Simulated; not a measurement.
**Tuning the hybrid under G0W0: CdS (Greenockite)**

How do the start's gap and the G0W0 gap of CdS (Greenockite) follow the exact-exchange fraction?

Program: an electronic-structure code. Level of theory: G0W0 on a series of starts, plane waves, PAW. Results are calculated unless marked as measured.

**The experiments to reproduce.**

- Gap 2.44 eV: direct optical gap from Tauc plot of (alpha h nu)^2; UV-Vis diffuse reflectance, Tauc plot; powder (hydrothermally grown snowflake-like CdS powder, without cocatalyst) (“Electric double layer-mediated polarization field for optimizing photogenerated carrier dynamics and thermodynamics”, 2023, pmc:10275871).

- Gap 2.5963 ± 0.0002 eV: B gap, Gamma7c-Gamma7v, natural isotopic composition; exciton reflectance; bulk crystal (natural CdS) (quoted in “Isotope dependence of band-gap energy”, 2008, arxiv:0807.2152).

- Gap 2.5809 ± 0.0002 eV: A gap, Gamma7c-Gamma9v, natural isotopic composition; exciton reflectance; bulk crystal (natural CdS) (quoted in “Isotope dependence of band-gap energy”, 2008, arxiv:0807.2152).

Report form: the programs' logs are mostly left out.

### Step 1. The structure

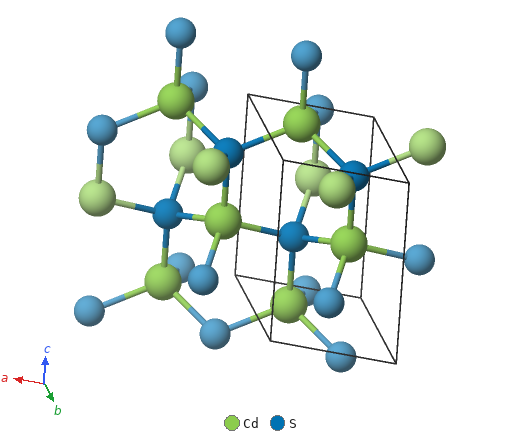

The cell as given, from a free direction (cadmium green, sulfur blue). 2×1×1 cells are drawn. Some periodic images of atoms are drawn too.

The cell and positions come from the Crystallography Open Database and are kept as given unless a step says otherwise.

### Step 2. Start PBE

Now the one-shot GW correction: screening in the RPA, then the self-energy of the levels asked for. This step takes PAW set soft_1 files.

This step: G0W0 on PBE, plane waves, PAW; PAW set soft_1.

Contents of input.yaml:

```yaml
crystal:
  lattice:
    - [4.137, 0.0, 0.0]
    - [-2.0685, 3.5827470955, 0.0]
    - [0.0, 0.0, 6.7144]
  atoms:
    - { symbol: Cd, position: [0.6666666667, 0.3333333333, 0.0] }
    - { symbol: Cd, position: [0.3333333333, 0.6666666667, 0.5] }
    - { symbol: S, position: [0.6666666667, 0.3333333333, 0.375] }
    - { symbol: S, position: [0.3333333333, 0.6666666667, 0.875] }
kpoints:
  mp_grid: { grid: [6, 6, 4] }
hamiltonian:
  xc: pbe
  pseudopotentials: { kind: paw, paw: { folder: soft_1 } }
scf:
  occupations: { method: fixed }
gw:
  n_empty_bands: 415
  ecut_chi: 150.0
  qp_bands: [v2, c2]
  qp_kpoints: band_edges
  screening: { model: contour_deformation }
```

Run with:

```console
> dft run input.yaml --threads 3 --pin off --max-ram 92160MiB --backend cuda --events-out ev --progress --plain --runs-dir out --devices 1 --max-vram 13GiB
```

The job ended after 53 s (1 × NVIDIA H100 80GB HBM3 (shared by 6 runs) with 3 threads of AMD EPYC 7R13 (Zen 3), shared host; peak memory 2.1 GiB).

This step gave:

- bands summed: 441
- RPA ε∞ on this mesh (eigenvalues): 6.249, 6.322, 6.322
- plane waves in the screening matrix: 391
- q-points in the mesh: 144
- G0W0 gap on the mesh: 2.046 eV
- k of the valence top: 0, 0, 0
- k of the conduction bottom: 0, 0, 0
- starting gap on the mesh: 1.218 eV
- Z at the valence top: 0.7507
- Z at the conduction bottom: 0.7940
- least direct G0W0 gap on the computed points: 2.046 eV

The gap on the mesh goes from 1.22 eV to 2.05 eV, a correction of +0.83 eV. Between the two edge states, bare exchange in place of the xc potential would open the gap by 6.48 eV, and correlation takes back 5.65 eV.

### Step 3. Start PBE with 5 % screened exact exchange

The share of exact exchange in the start is moved, to follow start and result together. These starts are built on PBE, whatever the semilocal base run was.

This step: G0W0 on PBE, screened, (fraction 0.05, omega 0.2078 1/A), plane waves, PAW; PAW set soft_1.

input.yaml, as its differences from that of step 2:

```diff
@@ -13,3 +13,6 @@
 hamiltonian:
-  xc: pbe
+  xc:
+    exchange: pbe
+    correlation: pbe
+    exx: { coeff: 0.05, omega: 0.2078 }
   pseudopotentials: { kind: paw, paw: { folder: soft_1 } }
```

Wall time 87 s (1 × NVIDIA H100 80GB HBM3 (shared by 6 runs) with 3 threads); peak memory 2.5 GiB; 99 s of CPU time.

Numbers from this step:

```
bands summed                                 : 441
RPA ε∞ on this mesh (eigenvalues)            : 5.718, 5.759, 5.759
plane waves in the screening matrix          : 391
q-points in the mesh                         : 144
G0W0 gap on the mesh                         : 2.168 eV
k of the valence top                         : 0, 0, 0
k of the conduction bottom                   : 0, 0, 0
starting gap on the mesh                     : 1.413 eV
Z at the valence top                         : 0.7601
Z at the conduction bottom                   : 0.8025
least direct G0W0 gap on the computed points : 2.168 eV
```

Against the run with 6×6×4 mesh, 415 empty bands, screening to 150 eV, PAW set soft_1 files on PBE, the gap moves by +0.12 eV, while the start moved by +0.20 eV.

### Step 4. Start PBE with 10 % screened exact exchange

This step: G0W0 on PBE, screened, (fraction 0.1, omega 0.2078 1/A), plane waves, PAW; PAW set soft_1.

input.yaml, as its differences from that of step 3:

```diff
@@ -16,3 +16,3 @@
     correlation: pbe
-    exx: { coeff: 0.05, omega: 0.2078 }
+    exx: { coeff: 0.1, omega: 0.2078 }
   pseudopotentials: { kind: paw, paw: { folder: soft_1 } }
```

Run time: 73 s. Hardware: 1 × NVIDIA H100 80GB HBM3 (shared by 6 runs) with 3 threads; peak memory 2.5 GiB.

This step gave:

- bands summed: 441
- RPA ε∞ on this mesh (eigenvalues): 5.313, 5.333, 5.333
- plane waves in the screening matrix: 391
- G0W0 gap on the mesh: 2.284 eV
- k of the valence top: 0, 0, 0
- k of the conduction bottom: 0, 0, 0
- starting gap on the mesh: 1.613 eV
- least direct G0W0 gap on the computed points: 2.284 eV

Against the run with 6×6×4 mesh, 415 empty bands, screening to 150 eV, PAW set soft_1 files on PBE with 5 % screened exact exchange, the gap moves by +0.12 eV, while the start moved by +0.20 eV.

### Step 5. Start PBE with 30 % screened exact exchange

This step: G0W0 on PBE, screened, (fraction 0.3, omega 0.2078 1/A), plane waves, PAW; PAW set soft_1.

input.yaml, as its differences from that of step 4:

```diff
@@ -16,3 +16,3 @@
     correlation: pbe
-    exx: { coeff: 0.1, omega: 0.2078 }
+    exx: { coeff: 0.3, omega: 0.2078 }
   pseudopotentials: { kind: paw, paw: { folder: soft_1 } }
```

Run time: 88 s. Hardware: 1 × NVIDIA H100 80GB HBM3 (shared by 6 runs) with 3 threads; peak memory 2.5 GiB.

This step gave:

```yaml
bands_summed: 441
rpa_eps_infinity_on_this_mesh_eigenvalues: 4.266, 4.266, 4.283
plane_waves_in_the_screening_matrix: 391
g0w0_gap_on_the_mesh: 2.716 eV
k_of_the_valence_top: 0, 0, 0
k_of_the_conduction_bottom: 0, 0, 0
starting_gap_on_the_mesh: 2.460 eV
least_direct_g0w0_gap_on_the_computed_points: 2.716 eV
```

Against the run with 6×6×4 mesh, 415 empty bands, screening to 150 eV, PAW set soft_1 files on PBE with 10 % screened exact exchange, the gap moves by +0.43 eV, while the start moved by +0.85 eV.

### Step 6. Start PBE with 40 % screened exact exchange

This step: G0W0 on PBE, screened, (fraction 0.4, omega 0.2078 1/A), plane waves, PAW; PAW set soft_1.

input.yaml, as its differences from that of step 5:

```diff
@@ -16,3 +16,3 @@
     correlation: pbe
-    exx: { coeff: 0.3, omega: 0.2078 }
+    exx: { coeff: 0.4, omega: 0.2078 }
   pseudopotentials: { kind: paw, paw: { folder: soft_1 } }
```

Elapsed: 93 s, on 1 × NVIDIA H100 80GB HBM3 (shared by 6 runs) with 3 threads; peak memory 2.5 GiB; 1.8 min of CPU time.

This step gave:

| Property | Result |
| --- | --- |
| bands summed | 441 |
| RPA ε∞ on this mesh (eigenvalues) | 3.921, 3.921, 3.946 |
| plane waves in the screening matrix | 391 |
| G0W0 gap on the mesh | 2.922 eV |
| k of the valence top | 0, 0, 0 |
| k of the conduction bottom | 0, 0, 0 |
| starting gap on the mesh | 2.907 eV |
| least direct G0W0 gap on the computed points | 2.922 eV |

Against the run with 6×6×4 mesh, 415 empty bands, screening to 150 eV, PAW set soft_1 files on PBE with 30 % screened exact exchange, the gap moves by +0.21 eV, while the start moved by +0.45 eV.

### Step 7. Start PBE with 60 % screened exact exchange

This step: G0W0 on PBE, screened, (fraction 0.6, omega 0.2078 1/A), plane waves, PAW; PAW set soft_1.

input.yaml, as its differences from that of step 6:

```diff
@@ -16,3 +16,3 @@
     correlation: pbe
-    exx: { coeff: 0.4, omega: 0.2078 }
+    exx: { coeff: 0.6, omega: 0.2078 }
   pseudopotentials: { kind: paw, paw: { folder: soft_1 } }
```

It took 2.4 min on 1 × NVIDIA H100 80GB HBM3 (shared by 6 runs) with 3 threads; peak memory 2.5 GiB.

Numbers from this step:

```yaml
bands_summed: 441
rpa_eps_infinity_on_this_mesh_eigenvalues: 3.414, 3.414, 3.444
plane_waves_in_the_screening_matrix: 391
g0w0_gap_on_the_mesh: 3.318 eV
k_of_the_valence_top: 0, 0, 0
k_of_the_conduction_bottom: 0, 0, 0
starting_gap_on_the_mesh: 3.836 eV
least_direct_g0w0_gap_on_the_computed_points: 3.318 eV
```

Against the run with 6×6×4 mesh, 415 empty bands, screening to 150 eV, PAW set soft_1 files on PBE with 40 % screened exact exchange, the gap moves by +0.40 eV, while the start moved by +0.93 eV.

### Step 8. The series

All with 6×6×4 mesh, 415 empty bands, screening to 150 eV, PAW set soft_1 files. The hybrids mix exact exchange into PBE, at short range alone; the row at zero is PBE. Times are wall times on 1 × NVIDIA H100 80GB HBM3 (shared by 6 runs) with 3 threads of AMD EPYC 7R13 (Zen 3), shared host, good to a factor of about two.

| exact-exchange fraction | starting gap (eV) | G0W0 gap (eV) | shift (eV) | mean RPA ε∞ | time |
| --- | --- | --- | --- | --- | --- |
| 0 | 1.22 | 2.05 | +0.83 | 6.30 | 53 s |
| 0.05 | 1.41 | 2.17 | +0.76 | 5.75 | 87 s |
| 0.1 | 1.61 | 2.28 | +0.67 | 5.33 | 73 s |
| 0.3 | 2.46 | 2.72 | +0.26 | 4.27 | 88 s |
| 0.4 | 2.91 | 2.92 | +0.02 | 3.93 | 93 s |
| 0.6 | 3.84 | 3.32 | −0.52 | 3.42 | 2.4 min |

The parts of the quasiparticle energy at the two band edges (eV; QP = start + Σx + Σc − Vxc):

| run | edge | start | Σx | Σc | Vxc | Z | QP |
| --- | --- | --- | --- | --- | --- | --- | --- |
| PBE | valence top | 6.87 | -20.87 | 2.06 | -18.08 | 0.75 | 6.14 |
| PBE | conduction bottom | 8.08 | -8.77 | -3.59 | -12.46 | 0.79 | 8.18 |
| PBE with 60 % screened exact exchange | valence top | 5.24 | -20.41 | 1.56 | -19.13 | 0.83 | 5.52 |
| PBE with 60 % screened exact exchange | conduction bottom | 9.07 | -7.50 | -3.43 | -10.69 | 0.86 | 8.84 |

For a hybrid start, Vxc holds its share of exact exchange.

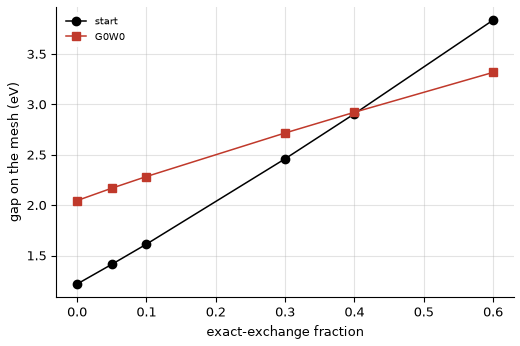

Starting and G0W0 gaps against the exact-exchange fraction.

### Step 9. Summary of results

* PBE: start 1.22 eV, G0W0 2.05 eV
* PBE with 5 % screened exact exchange: start 1.41 eV, G0W0 2.17 eV
* PBE with 10 % screened exact exchange: start 1.61 eV, G0W0 2.28 eV
* PBE with 30 % screened exact exchange: start 2.46 eV, G0W0 2.72 eV
* PBE with 40 % screened exact exchange: start 2.91 eV, G0W0 2.92 eV
* PBE with 60 % screened exact exchange: start 3.84 eV, G0W0 3.32 eV
* known limits: not at the basis limit; no spin-orbit coupling

**Reading.** From 0 to 0.6 the starting gap changes by +2.62 eV and the G0W0 gap by +1.27 eV, while the mean ε∞ goes from 6.30 to 3.42. The correction changes sign near 0.41, where start and G0W0 agree at about 2.93 eV. Against experiment, by G0W0@PBE: the direct gap of 2.05 eV lies −0.39 eV from the measured 2.44 eV (direct, 2023); the direct gap of 2.05 eV lies −0.55 eV from the measured 2.5963 ± 0.0002 eV (exciton, quoted 2008); the direct gap of 2.05 eV lies −0.54 eV from the measured 2.5809 ± 0.0002 eV (exciton, quoted 2008). An exciton line or allowed optical edge lies below the quasiparticle gap by the binding energy; a forbidden edge can push the onset above it. The fundamental gap at the top of the series is 3.32 eV. These are gaps on a coarse mesh. The calculation has static nuclei and no excitons; a measured gap holds zero-point and thermal motion, which mostly lowers it. Against the values above the computed gap that would widen the miss. Too strong a screening could explain it: the start's gap is only 1.22 eV, and one shot does not repair that. Bands and cutoff are finite, so the gap is not at the basis limit. The miss can reach some tenths of an eV and take either sign; the mesh is an error of its own. The many-body steps are scalar-relativistic: spin-orbit coupling is not in them.

[Paths, hosts, dates, memory and timing lines, banners, echoed tables and standing remarks are left out of the program output.]

[Logs are printed without paths, hosts, clocks, repeated set-up lines and the standing remarks that a program may print on its own settings, such as how far it seeks lower states.]

[Runs of the session that timed out or met a known fault of the program may be left out.]

[Cells called generated may have been cut or substituted from an entry of the Crystallography Open Database or the Materials Project.]

[Hosts, paths, dates, database ids (printed as entryN), source tags and the programs' standing remarks are cut or masked in the printed files.]
